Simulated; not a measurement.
# PbS (Galena, Fm-3m): modes against uniaxial strain along [110], part 3 of 3

Wanted: the shifts of the zone-centre modes of PbS (Galena, Fm-3m) with strain.

DFT PBE, scalar-relativistic, plane waves, PAW; PAW set soft_1.

So far, highest optical mode at the zone centre (no LO-TO term) (cm⁻¹): step 4 (modes at rest) 43.1; step 6 (strain 4 %) 44.7.

The database entry behind the starting cell differs from later determinations by our own check (about 0.1 % short), so it need not match the best structure at ambient conditions.

### Step 8. Zone-centre modes of the member: uniaxial strain of -4 % along [110]

The zone-centre modes follow for uniaxial strain of -4 % along [110].

input.yaml reads:

```yaml
crystal:
  lattice:
    - [-0.0945293395, 2.9789150597, 3.0096504907]
    - [2.9789150597, -0.0945293395, 3.0096504907]
    - [2.8843857202, 2.8843857202, 0.0]
  atoms:
    - { symbol: S, position: [0.5, 0.5, 0.5] }
    - { symbol: Pb, position: [0.0, 0.0, 0.0] }
kpoints:
  mp_grid: { grid: [16, 16, 16] }
hamiltonian:
  xc: pbe
  pseudopotentials: { kind: paw, paw: { folder: soft_1 } }
scf:
  occupations: { method: gaussian, width: 0.02 }
output:
  eigenvalues: true
phonons:
  method: dfpt
```

On the command line:

```bash
$ dft run input.yaml --threads 4 --pin off --max-ram 10240MiB --backend cpu --events-out ev --progress --plain --runs-dir out
```

Numbers of over 12 decimals in the logs are rounded to 6 here.

Log:

```text
[...]
Crystal: 2 atoms, lattice volume = 53.361 Å³
Basis set: ecut = 420 eV, 1027 PW (Γ), exchange–correlation on 60×60×60 points (8 copies of the dense FFT grid, shifted against one another)
Bands: 14, of which v1, the nominal top of the filled ones, is band 10 counted from 1 (9 counted from 0)
Symmetry: 8 space group operations
k-points: 1098 of 4096 (irreducible under 4 space group operations)
[...]
k-point 1: bands = [... 6 lower, 2.0078, 5.9181, 6.2287, 6.4180, 12.9143, 13.0823, 13.2243, 14.7161]
  k-point 2: bands = [... 6 lower, 1.7319, 5.9581, 6.2710, 6.5747, 12.1605, 12.5016, 12.6458, 14.9714]
  k-point 1097: bands = [... 6 lower, 1.0473, 3.2255, 4.6489, 5.2480, 12.2420, 13.6197, 13.8492, 13.8932]
[...]
ASR residual: 6.647e-5 → 0.000e0 eV/Å²; symmetrization residual: 6.119e-6 eV/Å²
  ASR residual per site (eV/Å²): 6.14e-6 6.65e-5
  Γ frequencies (cm⁻¹): 0.00 0.00 0.00 29.68 37.76 80.06
[...]
[key lines of the parts left out:]
SCF converged after 9 iterations
Free energy (F): -12811.973041 eV
Fermi energy:    8.375250 eV
```

It took 2.7 min on 4 threads of Intel Xeon at 2.50GHz (Skylake/Cascade Lake), shared host; peak memory 2.2 GiB.

This step gave:

- sum-rule residual before enforcement: 6.65e-5 eV/Å²
- highest optical mode at the zone centre (no LO-TO term): 80.06 cm⁻¹
- lowest optical zone-centre mode: 29.68 cm⁻¹

Without the LO-TO term. Patterns of degenerate modes are one choice out of their space. Modes at Γ, with each element's share of the kinetic energy:

| mode | frequency (cm⁻¹) | symmetry | S % | Pb % |
| --- | --- | --- | --- | --- |
| 1 | 0.0 | acoustic | 13 | 87 |
| 2 | 0.0 | acoustic | 13 | 87 |
| 3 | 0.0 | acoustic | 13 | 87 |
| 4 | 29.7 | B2u | 87 | 13 |
| 5 | 37.8 | B1u | 87 | 13 |
| 6 | 80.1 | B3u | 87 | 13 |

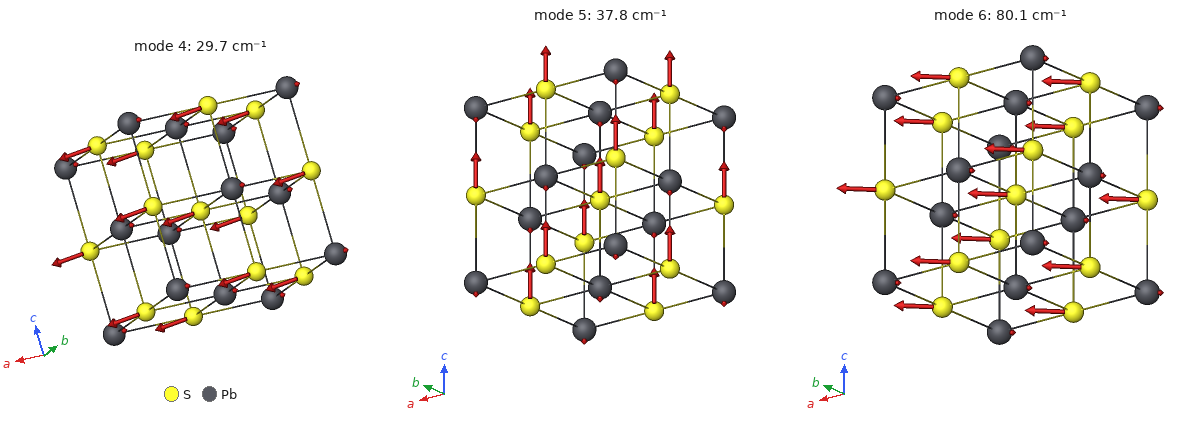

Displacement patterns of modes 4, 5 and 6 at Γ; arrows are exaggerated. Some periodic images of atoms are drawn too.

Without the LO-TO term the lowest optical mode is real, 29.7 cm⁻¹, and the highest lies at 80.1 cm⁻¹.

### Step 9. All members side by side

The members are set side by side, also those not shown above.

Stress is positive in compression; energies are extrapolated to zero smearing, and E0 is that at rest; imaginary frequencies occur in the series; the edges not held and the atoms are relaxed in each cell. State of the crystal along the series:

| strain (%) | stress along the axis (GPa) | free strain along [-110] (%) | free strain along [001] (%) | E - E0 (meV/atom) | gap on mesh (eV) |
| --- | --- | --- | --- | --- | --- |
| -4 | 2.55 | 2.292 | 0.1691 | 8.697 | 0.1396 |
| -3 | 1.9 | 1.7 | 0.1415 | 4.851 | 0.2376 |
| -2 | 1.258 | 1.12 | 0.1039 | 2.138 | 0.3306 |
| -1 | 0.6249 | 0.5525 | 0.05659 | 0.5299 | 0.4183 |
| 0 | -8.43e-4 | 0 | 0 | 0 | 0.5005 |
| 1 | -0.617 | -0.5403 | -0.06651 | 0.5219 | 0.4455 |
| 2 | -1.225 | -1.065 | -0.1419 | 2.067 | 0.3888 |
| 3 | -1.823 | -1.578 | -0.2225 | 4.607 | 0.3309 |
| 4 | -2.411 | -2.072 | -0.3133 | 8.116 | 0.2725 |

Without the LO-TO term; optical modes are counted from below at rest and tracked from member to member by their patterns, and modes that stay within 0.3 cm⁻¹ of each other stand once; labels, where given, are those at rest; imaginary frequencies occur in the series; the edges not held and the atoms are relaxed in each cell. Optical modes along the series:

| strain (%) | optical mode 1 T1u, moving along [110] (cm⁻¹) | optical mode 2 T1u, moving along [001] (cm⁻¹) | optical mode 3 T1u, moving along [-110] (cm⁻¹) |
| --- | --- | --- | --- |
| -4 | 80.06 | 37.76 | 29.68 |
| -3 | 73.36 | 39.52 | 35.08 |
| -2 | 65.39 | 40.97 | 38.84 |
| -1 | 55.67 | 42.15 | 41.44 |
| 0 | 43.09 | 43.09 | 43.09 |
| 1 | 23.69 | 43.84 | 44 |
| 2 | -27.99 | 44.37 | 44.17 |
| 3 | -46.54 | 44.62 | 43.73 |
| 4 | -59.85 | 44.72 | 42.58 |

Value and slope at zero strain of a cubic (a lower polynomial where under five rows exist) through the rows within 2 % of rest. Slopes at rest:

| mode | frequency (cm⁻¹) | shift per percent of strain (cm⁻¹) | shift per GPa of compressive stress (cm⁻¹) |
| --- | --- | --- | --- |
| optical mode 2 T1u, moving along [001] | 43.1 | 0.84 | -1.36 |
| optical mode 3 T1u, moving along [-110] | 43.1 | 1.26 | -2.03 |

### Step 10. Outcome

```yaml
members: 9
highest_optical_mode_at_the_zone_centre_no_lo_to_term_at_rest: 43.09 cm⁻¹
young_s_modulus_along_110: 62.1 GPa
optical_mode_2_t1u_moving_along_001_shift_per_percent: 0.84 cm⁻¹
optical_mode_3_t1u_moving_along_minus_110_shift_per_percent: 1.26 cm⁻¹
```

What this shows: The stress changes by 0.62 GPa for each percent, a Young’s modulus of 62 GPa along [110]. For each percent the free edges respond with -0.55 % along [-110] and -0.06 % along [001]. The strain lowers the symmetry: the level at 43.1 cm⁻¹ splits, into 80.1, 37.8 and 29.7 cm⁻¹ at -4 %. Within 2 % of rest optical mode 2 T1u, moving along [001] and optical mode 3 T1u, moving along [-110] bend away from a straight line, so a single slope holds only near rest. A mode is imaginary at strain (%) 2, 3 and 4, where this structure is not a minimum. The gap on the mesh falls to 0.14 eV within the series. These are harmonic frequencies at zero temperature: anharmonic shifts, linewidths and thermal expansion are left out. Spin-orbit coupling is left out, which can matter for the heavy elements here. Only the zone centre was solved, so an instability at another wavevector cannot show here.

[Logs are printed without paths, hosts, clocks, repeated set-up lines and the standing remarks that a program may print on its own settings, such as how far it seeks lower states.]

[Hosts, paths, dates, database ids (printed as entryN), source tags and the programs' standing remarks are cut or masked in the printed files.]
